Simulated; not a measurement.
# C₂H₃FN₂S: single points with varied inputs

Aim: run C₂H₃FN₂S under a spread of inputs, and see what each costs and gives.

Computed with an electronic-structure code, Gaussian basis. Level: the settings change from run to run.

### 1 The molecule

The structure was relaxed beforehand with PBE0-D4 in a triple-zeta def2 set.

SMILES `N=CN=C(F)S`, 9 atoms, charge 0, spin multiplicity 1.

Atoms are counted from 1 here; the program's logs count them from 0.

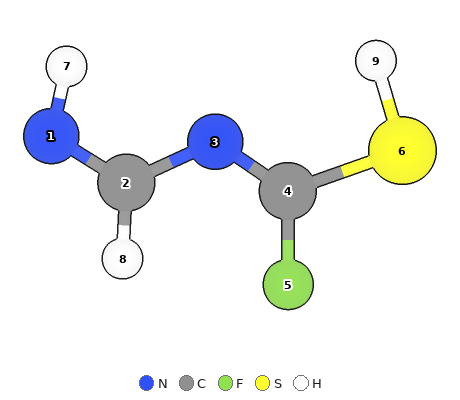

The geometry (nitrogen blue, carbon grey, fluorine green, sulfur yellow, hydrogen white); atoms are numbered from 1 in the order of the file.

### 2 B97M-V/ANO-RCC-VTZP

Options: atoms shaken by 0.15 Å, finite nuclei, high accuracy.

in.yaml

```yaml
crystal:
  periodic: [false, false, false]
  atoms:
    - {symbol: N, position_ang: [1.690908, -1.800263, 0.120812]}
    - {symbol: C, position_ang: [0.524140, -1.151506, -0.548859]}
    - {symbol: N, position_ang: [0.162255, 0.110831, 0.328270]}
    - {symbol: C, position_ang: [-0.740732, 0.713134, -0.319193]}
    - {symbol: F, position_ang: [-1.030632, 0.938832, -1.708178]}
    - {symbol: S, position_ang: [-1.582554, 1.923284, 0.359736]}
    - {symbol: H, position_ang: [1.538365, -1.474019, 1.103612]}
    - {symbol: H, position_ang: [0.541539, -0.844582, -1.426506]}
    - {symbol: H, position_ang: [-0.554041, 2.119991, 1.806521]}
basis:
  gaussian: {orbitals: ANO-RCC-VTZP, nuclear_model: gaussian}
hamiltonian: {xc: {name: B97M-V}}
accuracy: high
output: {forces: true}
```

Run with:

```sh
> dft run in.yaml --threads 4 --pin off --events-out ev --progress --plain --max-ram 10444MiB
```

Standard output:

```text
Functional definition: B97M-V
  name "B97M-V"
  cite "Mardirossian & Head-Gordon, J. Chem. Phys. 142, 074111 (2015) doi:10.1063/1.4907719"
  cite "Becke, J. Chem. Phys. 107, 8554 (1997) doi:10.1063/1.475007"
  cite "Vydrov & Van Voorhis, J. Chem. Phys. 133, 244103 (2010) doi:10.1063/1.3521275"
  # Of w^i u^j: cxij and so on, Table III.
  parameter cx00 = 1.000
  parameter cx01 = 1.308
  parameter cx02 = 1.901
  parameter cx10 = 0.416
  parameter cx11 = 3.070
  parameter css00 = 1.000
  parameter css02 = -1.855
  parameter css10 = -5.668
  parameter css32 = -20.497
  parameter css42 = -20.364
  parameter cos00 = 1.000
  parameter cos01 = 1.573
  parameter cos03 = -6.298
  parameter cos10 = 2.535
  parameter cos32 = -6.427
  parameter b = 6.0
  parameter c = 0.01
  gx(w, u) = cx00 + cx01*u + cx02*u^2 + (cx10 + cx11*u)*w
  gss(w, u) = css00 + css02*u^2 + css10*w + (css32*w^3 + css42*w^4)*u^2
  gos(w, u) = cos00 + cos01*u + cos03*u^3 + cos10*w + cos32*w^3*u^2
  exchange = spin_sum(e_x_unif_s*gx(b97_w, b97_u_x))
  correlation = spin_sum(e_c_pw_mod_same_spin*gss(b97_w, b97_u_same))
      + integral(e_c_pw_mod_opposite_spin*gos(b97_w_opposite, b97_u_opposite)) + vv10(b, c)
4394 factors; integrals over basis functions are off by at most 3.7e-9 eV
mean field evaluation 1: about -18672.9336 eV, gradient 6.4e1 eV
mean field evaluation 2: about -18564.7037 eV, gradient 1.6e2 eV
mean field evaluation 4: about -18681.7401 eV, gradient 1.9e1 eV
mean field evaluation 8: about -18682.6644 eV, gradient 1.2e0 eV
mean field evaluation 16: about -18682.6646 eV, gradient 4.4e-3 eV
mean field -18682.66462874 eV, -686.5752615411 hartree, gradient 3.7e-8 eV, S^2 0.000000; 0 other end points of the search recorded, 0 dependent functions left out
the calculation of the forces begins
reference -18682.66464010 eV, -686.5752619588 hartree; 27, 27 occupied and 199, 199 virtual orbitals, 4394 factors
Total energy: -18682.66464010 eV, -686.5752619588 hartree
Relativity: scalar
Atom 0 at     1.690908    -1.800263     0.120812 Å, force    -6.282356     2.044180    -2.950491 eV/Å
Atom 1 at     0.524140    -1.151506    -0.548859 Å, force     7.903650    -0.692446    13.909226 eV/Å
Atom 2 at     0.162255     0.110831     0.328270 Å, force    -1.287148    -4.614436    -3.741793 eV/Å
Atom 3 at    -0.740732     0.713134    -0.319193 Å, force     1.638809     1.502971    -0.425904 eV/Å
Atom 4 at    -1.030632     0.938832    -1.708178 Å, force     0.585117    -2.196960     1.162347 eV/Å
Atom 5 at    -1.582554     1.923284     0.359736 Å, force    -0.180710     3.830199     4.630507 eV/Å
Atom 6 at     1.538365    -1.474019     1.103612 Å, force     0.288239    -0.266317    -0.959968 eV/Å
Atom 7 at     0.541539    -0.844582    -1.426506 Å, force    -0.212342     1.079958    -8.548022 eV/Å
Atom 8 at    -0.554041     2.119991     1.806521 Å, force    -2.453258    -0.687148    -3.075901 eV/Å
Dipole moment:    -0.279224     0.406943     0.190703 e Å
```

Wall time 3.4 min (4 threads of Arm Neoverse V1, shared host); peak memory 2 GiB.

Largest force 16.013 eV/Å, dipole 2.54 D.

### 3 LC-wPBE/6-31G

This run has finite nuclei, relativity set to scalar.

in.yaml

```yaml
crystal:
  periodic: [false, false, false]
  atoms:
    - {symbol: N, position_ang: [1.501652, -1.848826, 0.058194]}
    - {symbol: C, position_ang: [0.688303, -1.022407, -0.438582]}
    - {symbol: N, position_ang: [0.090276, 0.005565, 0.301344]}
    - {symbol: C, position_ang: [-0.707587, 0.806224, -0.239755]}
    - {symbol: F, position_ang: [-1.061157, 0.770037, -1.531091]}
    - {symbol: S, position_ang: [-1.525835, 2.125402, 0.543839]}
    - {symbol: H, position_ang: [1.638146, -1.641778, 1.049418]}
    - {symbol: H, position_ang: [0.431223, -1.104297, -1.495620]}
    - {symbol: H, position_ang: [-0.966522, 1.863880, 1.735254]}
basis:
  gaussian: {orbitals: 6-31G, nuclear_model: gaussian}
hamiltonian: {xc: {name: LC-wPBE}, pseudopotentials: {relativity: scalar}}
output: {forces: true}
```

The command is unchanged.

Standard output:

```text
Functional definition: LC-wPBE
  name "LC-wPBE"
  cite "Vydrov & Scuseria, J. Chem. Phys. 125, 234109 (2006) doi:10.1063/1.2409292"
  cite "Heyd & Scuseria, J. Chem. Phys. 120, 7274 (2004) doi:10.1063/1.1668634"
  cite "Ernzerhof & Perdew, J. Chem. Phys. 109, 3313 (1998) doi:10.1063/1.476928"
  cite "Perdew, Burke & Ernzerhof, Phys. Rev. Lett. 77, 3865 (1996) doi:10.1103/PhysRevLett.77.3865"
  parent pbe
  parameter omega = 0.4/bohr
  exchange = pbe_x_sr(omega) + exact_x_lr(omega)
  correlation = pbe_c
829 factors; integrals over basis functions are off by at most 2.5e-4 eV
332 factors; integrals over basis functions are off by at most 1.5e-5 eV
mean field evaluation 1: about -18665.0825 eV, gradient 5.4e1 eV
mean field evaluation 2: about -18663.8056 eV, gradient 6.3e1 eV
mean field evaluation 4: about -18671.8340 eV, gradient 2.6e0 eV
mean field evaluation 8: about -18671.8305 eV, gradient 3.4e-1 eV
mean field evaluation 16: about -18671.8311 eV, gradient 3.2e-4 eV
mean field -18671.83113750 eV, -686.1771380815 hartree, gradient 5.8e-5 eV, S^2 0.000000; 0 other end points of the search recorded, 0 dependent functions left out
the calculation of the forces begins
reference -18671.83113751 eV, -686.1771380817 hartree; 27, 27 occupied and 37, 37 virtual orbitals, 829 factors
Total energy: -18671.83113751 eV, -686.1771380817 hartree
Relativity: scalar
Atom 0 at     1.501652    -1.848826     0.058194 Å, force     0.235136    -0.181121     0.296069 eV/Å
Atom 1 at     0.688303    -1.022407    -0.438582 Å, force    -0.064574    -0.328389    -1.065938 eV/Å
Atom 2 at     0.090276     0.005565     0.301344 Å, force    -0.108215     0.218538     0.218077 eV/Å
Atom 3 at    -0.707587     0.806224    -0.239755 Å, force     0.543563    -0.299676     1.028301 eV/Å
Atom 4 at    -1.061157     0.770037    -1.531091 Å, force    -0.376358    -0.215146    -1.848067 eV/Å
Atom 5 at    -1.525835     2.125402     0.543839 Å, force    -0.649387     0.963642     0.397966 eV/Å
Atom 6 at     1.638146    -1.641778     1.049418 Å, force     0.268296    -0.208234     0.333702 eV/Å
Atom 7 at     0.431223    -1.104297    -1.495620 Å, force     0.044433     0.005080     0.156026 eV/Å
Atom 8 at    -0.966522     1.863880     1.735254 Å, force     0.107105     0.045307     0.483865 eV/Å
Dipole moment:    -0.190481     0.359125     0.324906 e Å
```

It took 1.1 s on 4 threads of Arm Neoverse V1, shared host; peak memory 0.51 GiB.

Largest force 1.898 eV/Å, dipole 2.50 D.

### 4 wPBEh/x2c-TZVPPall

Options: charge +1, multiplicity 2, atoms shaken by 0.08 Å.

in.yaml

```yaml
crystal:
  periodic: [false, false, false]
  atoms:
    - {symbol: N, position_ang: [1.455982, -1.862417, -0.096406]}
    - {symbol: C, position_ang: [0.655233, -1.056146, -0.509491]}
    - {symbol: N, position_ang: [0.058308, -0.036375, 0.335927]}
    - {symbol: C, position_ang: [-0.721092, 0.639288, -0.228726]}
    - {symbol: F, position_ang: [-0.891693, 0.837169, -1.541809]}
    - {symbol: S, position_ang: [-1.476062, 2.139415, 0.420287]}
    - {symbol: H, position_ang: [1.631729, -1.590493, 0.948607]}
    - {symbol: H, position_ang: [0.394953, -1.022656, -1.483780]}
    - {symbol: H, position_ang: [-0.905187, 1.920948, 1.790619]}
basis:
  gaussian: {orbitals: x2c-TZVPPall}
total_charge: 1
magnetization: {spin_polarized: true, initial_magnetization: 1}
hamiltonian: {xc: {name: wPBEh}}
```

Same command.

Standard output:

```text
Functional definition: wPBEh
  name "wPBEh"
  cite "Heyd, Scuseria & Ernzerhof, J. Chem. Phys. 118, 8207 (2003) doi:10.1063/1.1564060"
  cite "Krukau, Vydrov, Izmaylov & Scuseria, J. Chem. Phys. 125, 224106 (2006) doi:10.1063/1.2404663"
  cite "Heyd & Scuseria, J. Chem. Phys. 120, 7274 (2004) doi:10.1063/1.1668634"
  cite "Ernzerhof & Perdew, J. Chem. Phys. 109, 3313 (1998) doi:10.1063/1.476928"
  cite "Perdew, Burke & Ernzerhof, Phys. Rev. Lett. 77, 3865 (1996) doi:10.1103/PhysRevLett.77.3865"
  parent pbe
  parameter a = 0.25
  parameter omega = 0.11/bohr
  exchange = wpbe_x - a*pbe_x_sr(omega) + a*exact_x_sr(omega)
  correlation = pbe_c
1310 factors; their error is unknown
100 factors; integrals over basis functions are off by at most 5.6e-7 eV
mean field evaluation 1: about -18648.9477 eV, gradient 6.7e1 eV
mean field evaluation 2: about -18423.6447 eV, gradient 1.8e2 eV
mean field evaluation 4: about -18657.6203 eV, gradient 4.6e1 eV
mean field evaluation 8: about -18669.8613 eV, gradient 2.7e0 eV
mean field evaluation 16: about -18669.9611 eV, gradient 1.1e-1 eV
mean field evaluation 32: about -18669.9612 eV, gradient 1.3e-4 eV
mean field -18669.96120953 eV, -686.1084194961 hartree, gradient 2.2e-5 eV, S^2 0.774623; 3 other end points of the search recorded, 0 dependent functions left out
reference -18669.96124556 eV, -686.1084208200 hartree; 27, 26 occupied and 212, 213 virtual orbitals, 1310 factors
Total energy: -18669.96124556 eV, -686.1084208200 hartree
Relativity: scalar
```

It took 13 s on 4 threads of Arm Neoverse V1, shared host; peak memory 0.84 GiB.

⟨S²⟩ 0.775.

### 5 HSE06/cc-pVTZ

Options: charge -1, multiplicity 2, D3(BJ) with three-body dispersion.

in.yaml

```yaml
crystal:
  periodic: [false, false, false]
  atoms:
    - {symbol: N, position_ang: [1.501652, -1.848826, 0.058194]}
    - {symbol: C, position_ang: [0.688303, -1.022407, -0.438582]}
    - {symbol: N, position_ang: [0.090276, 0.005565, 0.301344]}
    - {symbol: C, position_ang: [-0.707587, 0.806224, -0.239755]}
    - {symbol: F, position_ang: [-1.061157, 0.770037, -1.531091]}
    - {symbol: S, position_ang: [-1.525835, 2.125402, 0.543839]}
    - {symbol: H, position_ang: [1.638146, -1.641778, 1.049418]}
    - {symbol: H, position_ang: [0.431223, -1.104297, -1.495620]}
    - {symbol: H, position_ang: [-0.966522, 1.863880, 1.735254]}
basis:
  gaussian: {orbitals: cc-pVTZ}
total_charge: -1
magnetization: {spin_polarized: true, initial_magnetization: 1}
hamiltonian: {xc: {name: HSE06}, dispersion: d3bjatm}
output: {forces: true}
```

Same command.

Standard output:

```text
Functional definition: HSE06
  name "HSE06"
  cite "Heyd, Scuseria & Ernzerhof, J. Chem. Phys. 118, 8207 (2003) doi:10.1063/1.1564060"
  cite "Krukau, Vydrov, Izmaylov & Scuseria, J. Chem. Phys. 125, 224106 (2006) doi:10.1063/1.2404663"
  cite "Heyd & Scuseria, J. Chem. Phys. 120, 7274 (2004) doi:10.1063/1.1668634"
  cite "Ernzerhof & Perdew, J. Chem. Phys. 109, 3313 (1998) doi:10.1063/1.476928"
  cite "Perdew, Burke & Ernzerhof, Phys. Rev. Lett. 77, 3865 (1996) doi:10.1103/PhysRevLett.77.3865"
  parent pbe
  parameter a = 0.25
  parameter omega = 0.11/bohr
  # The whole range is PBE's own exchange, as in plane waves. The composition of these papers is wPBEh.
  exchange = pbe_x - a*pbe_x_sr(omega) + a*exact_x_sr(omega)
  correlation = pbe_c
1312 factors; their error is unknown
97 factors; integrals over basis functions are off by at most 4.6e-7 eV
mean field evaluation 1: about -18634.5522 eV, gradient 4.5e1 eV
mean field evaluation 2: about -18486.5381 eV, gradient 1.4e2 eV
mean field evaluation 4: about -18642.8956 eV, gradient 1.7e1 eV
mean field evaluation 8: about -18644.0689 eV, gradient 5.1e-1 eV
mean field evaluation 16: about -18644.0790 eV, gradient 1.5e-3 eV
mean field evaluation 32: about -18644.0613 eV, gradient 1.2e0 eV
mean field -18644.07900990 eV, -685.1572662033 hartree, gradient 2.3e-5 eV, S^2 0.762780; 3 other end points of the search recorded, 0 dependent functions left out
the calculation of the forces begins
reference -18644.07904627 eV, -685.1572675399 hartree; 28, 27 occupied and 198, 199 virtual orbitals, 1312 factors
Total energy: -18644.20896393 eV, -685.1620419258 hartree
Atom 0 at     1.501652    -1.848826     0.058194 Å, force     2.420179    -2.654474     0.977478 eV/Å
Atom 1 at     0.688303    -1.022407    -0.438582 Å, force    -2.455921     3.317655     0.681629 eV/Å
Atom 2 at     0.090276     0.005565     0.301344 Å, force     2.574010    -3.269721    -0.104069 eV/Å
Atom 3 at    -0.707587     0.806224    -0.239755 Å, force    -1.369844     1.721262     0.011751 eV/Å
Atom 4 at    -1.061157     0.770037    -1.531091 Å, force    -0.539886    -0.007922    -1.841468 eV/Å
Atom 5 at    -1.525835     2.125402     0.543839 Å, force    -0.409288     0.700723     0.508114 eV/Å
Atom 6 at     1.638146    -1.641778     1.049418 Å, force    -0.117556     0.092131    -0.145337 eV/Å
Atom 7 at     0.431223    -1.104297    -1.495620 Å, force    -0.060785     0.048031    -0.087646 eV/Å
Atom 8 at    -0.966522     1.863880     1.735254 Å, force    -0.040908     0.052314    -0.000453 eV/Å
Dipole moment:    -0.620188     0.814742     0.101439 e Å
```

Run time: 11 s. Hardware: 4 threads of Arm Neoverse V1, shared host; peak memory 0.8 GiB.

Largest force 4.184 eV/Å, ⟨S²⟩ 0.763.

(Continued in part 2 of 2.)
